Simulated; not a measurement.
# AsH4 (quartet): one geometry, many settings

What do other methods and options give for AsH4 (quartet) at this geometry, and how long do they take?

Program: an electronic-structure code, Gaussian basis. Level of theory: the settings change from run to run. These are calculated values, not measurements.

25 further runs of the same task are left out: 2 for a known fault of the program, 6 that didn't finish, 17 set aside as unsound or not needed. Runs told in other sessions of the task aren't counted.

## Step 1: The geometry

The geometry is a PBE0/def2-TZVPD stationary point (not a proven minimum) of the parent state, kept for this charge and spin. No spin-orbit coupling is included. The filled d shell of As may be among the frozen orbitals whatever the setting's name suggests.

5 atoms, charge 0, spin multiplicity 4.

Atoms are counted from 1 here; the program's logs count them from 0.

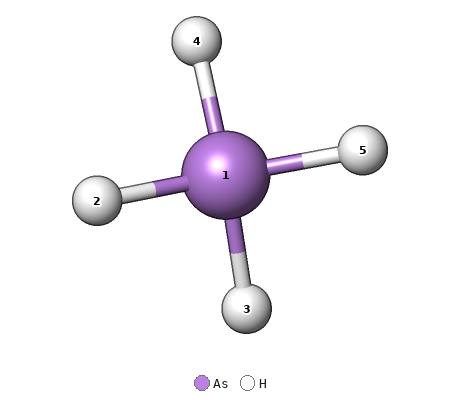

The structure; arsenic purple, hydrogen white; atoms are numbered from 1 in the order of the file.

## Step 2: CCSD on UHF/def2-SVPD

File in.yaml:

```yaml
crystal:
  periodic: [false, false, false]
  atoms:
    - {symbol: As, position_ang: [0.000000, 0.000000, 0.000000]}
    - {symbol: H, position_ang: [0.270354, 0.980803, 1.322816]}
    - {symbol: H, position_ang: [-0.957546, -1.069929, 0.850450]}
    - {symbol: H, position_ang: [0.157024, 1.248386, -1.096259]}
    - {symbol: H, position_ang: [0.530168, -1.159260, -1.077008]}
basis:
  gaussian: {orbitals: def2-SVPD}
magnetization: {spin_polarized: true, initial_magnetization: 3}
correlation: {method: ccsd, electrons: outside_noble_gas}
```

Launch:

```bash
dft run in.yaml --threads 1 --pin off --events-out ev --progress --plain --max-ram 2393MiB
```

Log, cut to the lines that bear on the results:

```text
Functional definition: HF
  name "HF"
  cite "Fock, Z. Phys. 61, 126 (1930) doi:10.1007/BF01340294"
  parent pbe
[...]
678 factors; integrals over basis functions are off by at most 8.1e-4 eV
[...]
mean field -60843.66685181 eV, -2235.9635154853 hartree, gradient 2.5e-6 eV, S^2 3.864001; 4 other end points of the search recorded, 0 dependent functions left out
determinant -60843.66685181 eV, -2235.9635154853 hartree, with singles and doubles -60848.19695470 eV, -2236.1299936961 hartree
determinant -60840.61050542 eV, -2235.8511968273 hartree, with singles and doubles -60845.33767725 eV, -2236.0249171876 hartree
14 core orbitals not correlated: weight in the atoms' cores, before any rotation towards them, 1.000 or more for the frozen orbitals, at most 0.000 for the correlated occupied ones
reference -60843.66685181 eV, -2235.9635154853 hartree; 6, 3 occupied and 50, 53 virtual orbitals, 678 factors
second order -3.50924143 eV of doubles, -0.00000000 eV of singles
cycle   1  -4.49976983 eV  change   -1.8e-1 eV  update   2.6e-2
[...]
cycle   9  -4.51971792 eV  change    1.4e-6 eV  update   3.8e-6
Total energy: -60848.18656973 eV, -2236.1296120554 hartree
```

Run time: 4.5 s. Hardware: 1 thread of Arm Neoverse V1, shared host.

From the report: ⟨S²⟩ of the determinant 3.864 (pure quartet: 3.75); correlation -4.5197 eV; T1 0.031; largest double amplitude 0.07.

## Step 3: NEVPT4(SD)(5,4)/STO-3G

in.yaml: that of step 2 with these lines changed.

```diff
@@ -9,4 +9,5 @@
 basis:
-  gaussian: {orbitals: def2-SVPD}
-magnetization: {spin_polarized: true, initial_magnetization: 3}
-correlation: {method: ccsd, electrons: outside_noble_gas}
+  gaussian: {orbitals: STO-3G}
+magnetization: {spin_polarized: false, initial_magnetization: 3}
+correlation: {method: fic_nevpt4_sd, electrons: outside_noble_gas, active_space: {window: {electrons: 5, orbitals: 4}}}
+scf: {lower_state_search: off}
```

Same command.

Log, cut to the lines that bear on the results:

```text
Functional definition: HF
  name "HF"
  cite "Fock, Z. Phys. 61, 126 (1930) doi:10.1007/BF01340294"
  parent pbe
[...]
224 factors; integrals over basis functions are off by at most 1.3e-5 eV
[...]
mean field -60168.39802636 eV, -2211.1478438638 hartree, gradient 1.3e-6 eV, S^2 3.750000; 0 other end points of the search recorded, 0 dependent functions left out
reference -60168.39802636 eV, -2211.1478438638 hartree; 20, 17 occupied and 2, 5 virtual orbitals, 224 factors
state -60168.56475647 eV, -2211.1539710824 hartree
state -60168.56475647 eV, -2211.1539710824 hartree; corrected -60170.85795794 eV, -2211.2382446817 hartree
WARN: 1 active orbitals are nearly empty or full. The corrections depend on them more than the energy does, and are more stable in an active space without them
Total energy: -60170.85795794 eV, -2211.2382446817 hartree
Checks for a lower state left out: stability, starts, cluster_reference, orbital_swaps, neighbouring_geometries, increment
```

Wall time 0.42 s (1 thread of Arm Neoverse V1, shared host).

From the report: 4 determinants; active occupations 2.00, 1.00, 1.00, 1.00. The report marks this result as in doubt.

## Step 4: HF (ROHF)/def2-SVP

in.yaml: that of step 3 with these lines changed.

```diff
@@ -9,5 +9,5 @@
 basis:
-  gaussian: {orbitals: STO-3G}
+  gaussian: {orbitals: def2-SVP}
 magnetization: {spin_polarized: false, initial_magnetization: 3}
-correlation: {method: fic_nevpt4_sd, electrons: outside_noble_gas, active_space: {window: {electrons: 5, orbitals: 4}}}
-scf: {lower_state_search: off}
+hamiltonian: {xc: hf}
+output: {orbitals: {seedname: orbitals}}
```

The command is unchanged.

Log:

```text
Functional definition: HF
  name "HF"
  cite "Fock, Z. Phys. 61, 126 (1930) doi:10.1007/BF01340294"
  parent pbe
  exchange = exact_x
  correlation = 0
524 factors; integrals over basis functions are off by at most 8.4e-4 eV
mean field evaluation 1: about -60842.4434 eV, gradient 8.0e0 eV
mean field evaluation 2: about -60842.4476 eV, gradient 8.0e0 eV
mean field evaluation 4: about -60842.9149 eV, gradient 1.3e0 eV
mean field evaluation 8: about -60842.9197 eV, gradient 2.5e-5 eV
mean field evaluation 16: about -60842.9240 eV, gradient 1.9e-1 eV
mean field evaluation 32: about -60842.9272 eV, gradient 2.1e-5 eV
mean field evaluation 64: about -60841.9790 eV, gradient 9.9e0 eV
mean field evaluation 96: about -60842.8983 eV, gradient 5.1e-1 eV
mean field -60842.92724141 eV, -2235.9363353046 hartree, gradient 5.7e-6 eV, S^2 3.750000; 4 other end points of the search recorded, 0 dependent functions left out
reference -60842.92724141 eV, -2235.9363353046 hartree; 20, 17 occupied and 32, 35 virtual orbitals, 524 factors
Total energy: -60842.92724141 eV, -2235.9363353046 hartree
```

Wall time 1.5 s (1 thread of Arm Neoverse V1, shared host).

## Step 5: BCCD(T)/6-31G

in.yaml: that of step 4 with these lines changed.

```diff
@@ -9,5 +9,6 @@
 basis:
-  gaussian: {orbitals: def2-SVP}
-magnetization: {spin_polarized: false, initial_magnetization: 3}
-hamiltonian: {xc: hf}
-output: {orbitals: {seedname: orbitals}}
+  gaussian: {orbitals: 6-31G}
+magnetization: {spin_polarized: true, initial_magnetization: 3}
+hamiltonian: {xc: {name: B3LYP}}
+correlation: {method: bccd_t, electrons: valence}
+output: {forces: true}
```

The command is unchanged.

Log, cut to the lines that bear on the results:

```text
Functional definition: B3LYP
  name "B3LYP"
  cite "Stephens, Devlin, Chabalowski & Frisch, J. Phys. Chem. 98, 11623 (1994) doi:10.1021/j100096a001"
  cite "Becke, Phys. Rev. A 38, 3098 (1988) doi:10.1103/PhysRevA.38.3098"
  cite "Lee, Yang & Parr, Phys. Rev. B 37, 785 (1988) doi:10.1103/PhysRevB.37.785"
  cite "Vosko, Wilk & Nusair, Can. J. Phys. 58, 1200 (1980) doi:10.1139/p80-159"
[...]
382 factors; integrals over basis functions are off by at most 2.8e-4 eV
[...]
mean field -60889.83939147 eV, -2237.6603250209 hartree, gradient 8.8e-7 eV, S^2 3.772108; 0 other end points of the search recorded, 0 dependent functions left out
9 core orbitals not correlated: weight in the atoms' cores, before any rotation towards them, 1.000 or more for the frozen orbitals, at most 0.000 for the correlated occupied ones
reference -60840.46529666 eV, -2235.8458605038 hartree; 11, 8 occupied and 17, 20 virtual orbitals, 382 factors
second order -5.96861585 eV of doubles, -0.24935629 eV of singles
cycle   1  -6.19415022 eV  change    2.1e-2 eV  update   7.0e-2
[...]
cycle  12  -6.56897651 eV  change   -5.3e-7 eV  update   5.9e-7
perturbative correction -0.09355464 eV, -0.0034380698 hartree
[...]
Total energy: -60847.12782782 eV, -2236.0907040076 hartree
Atom 0 at     0.000000     0.000000     0.000000 Å, force     0.000000     0.000000     0.000000 eV/Å
Atom 1 at     0.270354     0.980803     1.322816 Å, force    -0.792322     1.345677     1.148916 eV/Å
Atom 2 at    -0.957546    -1.069929     0.850450 Å, force     0.020655    -1.445760     1.291505 eV/Å
Atom 3 at     0.157024     1.248386    -1.096259 Å, force     1.272236     1.157541    -0.894509 eV/Å
Atom 4 at     0.530168    -1.159260    -1.077008 Å, force    -0.500569    -1.057457    -1.545911 eV/Å
Dipole moment:     0.000000    -0.000000    -0.000000 e Å
```

Wall time 5.5 s (1 thread of Arm Neoverse V1, shared host).

From the report: ⟨S²⟩ of the determinant 3.772 (pure quartet: 3.75); correlation -6.6625 eV; largest double amplitude 0.10.

## Step 6: CCSDT(Q)/B on UHF/def2-mTZVP

in.yaml: that of step 5 with these lines changed.

```diff
@@ -9,6 +9,4 @@
 basis:
-  gaussian: {orbitals: 6-31G}
+  gaussian: {orbitals: def2-mTZVP}
 magnetization: {spin_polarized: true, initial_magnetization: 3}
-hamiltonian: {xc: {name: B3LYP}}
-correlation: {method: bccd_t, electrons: valence}
-output: {forces: true}
+correlation: {method: ccsdt_q_b, electrons: outside_noble_gas}
```

Launched as before.

Log, cut to the lines that bear on the results:

```text
Functional definition: HF
  name "HF"
  cite "Fock, Z. Phys. 61, 126 (1930) doi:10.1007/BF01340294"
  parent pbe
[...]
779 factors; integrals over basis functions are off by at most 1.4e-7 eV
[...]
mean field -60850.90615257 eV, -2236.2295548812 hartree, gradient 2.6e-6 eV, S^2 3.868794; 3 other end points of the search recorded, 0 dependent functions left out
determinant -60850.90615257 eV, -2236.2295548812 hartree, with singles and doubles -60854.69503627 eV, -2236.3687937892 hartree
determinant -60847.76887604 eV, -2236.1142620955 hartree, with singles and doubles -60851.80155318 eV, -2236.2624602470 hartree
14 core orbitals not correlated: weight in the atoms' cores, before any rotation towards them, 1.000 or more for the frozen orbitals, at most 0.000 for the correlated occupied ones
reference -60850.90615257 eV, -2236.2295548812 hartree; 6, 3 occupied and 28, 31 virtual orbitals, 779 factors
second order -2.81603483 eV of doubles, -0.00000000 eV of singles
cycle   1  -3.35539524 eV  change   -5.4e-1 eV  update   8.3e-2
[...]
cycle  16  -3.95352443 eV  change   -7.1e-7 eV  update   2.0e-7
perturbative correction -0.00614149 eV, -0.0002256957 hartree
Total energy: -60854.86581849 eV, -2236.3750699198 hartree
```

Run time: 13 s. Hardware: 1 thread of Arm Neoverse V1, shared host.

From the report: ⟨S²⟩ of the determinant 3.869 (pure quartet: 3.75); correlation -3.9597 eV; T1 0.029; largest double amplitude 0.10.

## Step 7: BCCD(T) on ROHF/cc-pVDZ

in.yaml: that of step 6 with these lines changed.

```diff
@@ -9,4 +9,5 @@
 basis:
-  gaussian: {orbitals: def2-mTZVP}
-magnetization: {spin_polarized: true, initial_magnetization: 3}
-correlation: {method: ccsdt_q_b, electrons: outside_noble_gas}
+  gaussian: {orbitals: cc-pVDZ}
+magnetization: {spin_polarized: false, initial_magnetization: 3}
+correlation: {method: bccd_t, electrons: valence}
+output: {forces: true}
```

Same command.

Log, cut to the lines that bear on the results:

```text
Functional definition: HF
  name "HF"
  cite "Fock, Z. Phys. 61, 126 (1930) doi:10.1007/BF01340294"
  parent pbe
[...]
501 factors; integrals over basis functions are off by at most 1.2e-3 eV
[...]
mean field -60849.71139461 eV, -2236.1856483361 hartree, gradient 3.6e-6 eV, S^2 3.750000; 11 other end points of the search recorded, 0 dependent functions left out
[...]
determinant -60849.71139461 eV, -2236.1856483361 hartree, with singles and doubles -60855.10074206 eV, -2236.3837032020 hartree
determinant -60849.70421575 eV, -2236.1853845180 hartree, with singles and doubles -60855.10632228 eV, -2236.3839082714 hartree
determinant -60847.04676615 eV, -2236.0877250465 hartree, with singles and doubles -60852.21451863 eV, -2236.2776364473 hartree
determinant -60846.64211077 eV, -2236.0728542354 hartree, with singles and doubles -60852.17170468 eV, -2236.2760630634 hartree
[...]
reference -60849.70421575 eV, -2236.1853845180 hartree; 11, 8 occupied and 27, 30 virtual orbitals, 501 factors
second order -4.31513173 eV of doubles, -0.29799622 eV of singles
cycle   1  -5.41008603 eV  change   -8.0e-3 eV  update   6.0e-3
[...]
cycle   9  -5.40151013 eV  change   -8.7e-7 eV  update   1.1e-6
perturbative correction -0.17575491 eV, -0.0064588739 hartree
[...]
Total energy: -60855.28148080 eV, -2236.3903452280 hartree
Atom 0 at     0.000000     0.000000     0.000000 Å, force    -0.000000     0.000000    -0.000000 eV/Å
Atom 1 at     0.270354     0.980803     1.322816 Å, force    -0.908501     0.941417     0.600970 eV/Å
Atom 2 at    -0.957546    -1.069929     0.850450 Å, force     0.420774    -1.004674     0.941481 eV/Å
Atom 3 at     0.157024     1.248386    -1.096259 Å, force     1.211827     0.640724    -0.440174 eV/Å
Atom 4 at     0.530168    -1.159260    -1.077008 Å, force    -0.724101    -0.577467    -1.102277 eV/Å
Dipole moment:     0.000000    -0.000000     0.000000 e Å
```

It took 15 s on 1 thread of Arm Neoverse V1, shared host.

From the report: correlation -5.5773 eV; largest double amplitude 0.09.

## Step 8: All runs side by side

 † marks a result that the program doubts.

```tsv
level	correlated	functions	energy (eV)	time
CCSD on UHF/def2-SVPD	outside noble gas	70	-60848.1866	4.5 s
NEVPT4(SD)(5,4)/STO-3G †	outside noble gas	22	-60170.8580	0.42 s
HF (ROHF)/def2-SVP		52	-60842.9272	1.5 s
BCCD(T)/6-31G (on B3LYP orbitals)	valence	37	-60847.1278	5.5 s
CCSDT(Q)/B on UHF/def2-mTZVP	outside noble gas	48	-60854.8658	13 s
BCCD(T) on ROHF/cc-pVDZ	valence	47	-60855.2815	15 s
```

## Step 9: Results

| quantity | value |
| --- | --- |
| runs | 6 |
| quickest | NEVPT4(SD)(5,4)/STO-3G †, 0.42 s |
| slowest | BCCD(T) on ROHF/cc-pVDZ, 15 s |

Total energies in different bases, with other cores or another treatment of relativity can't be set against each other. «valence» and «outside noble gas» are the program's key words; the logs give how many orbitals each freezes, and for Ga to Kr the 3d shell needn't follow the word's plain sense. BCCD(T) on ROHF/cc-pVDZ took 35 times as long as NEVPT4(SD)(5,4)/STO-3G †; the jobs differ in more than the method.
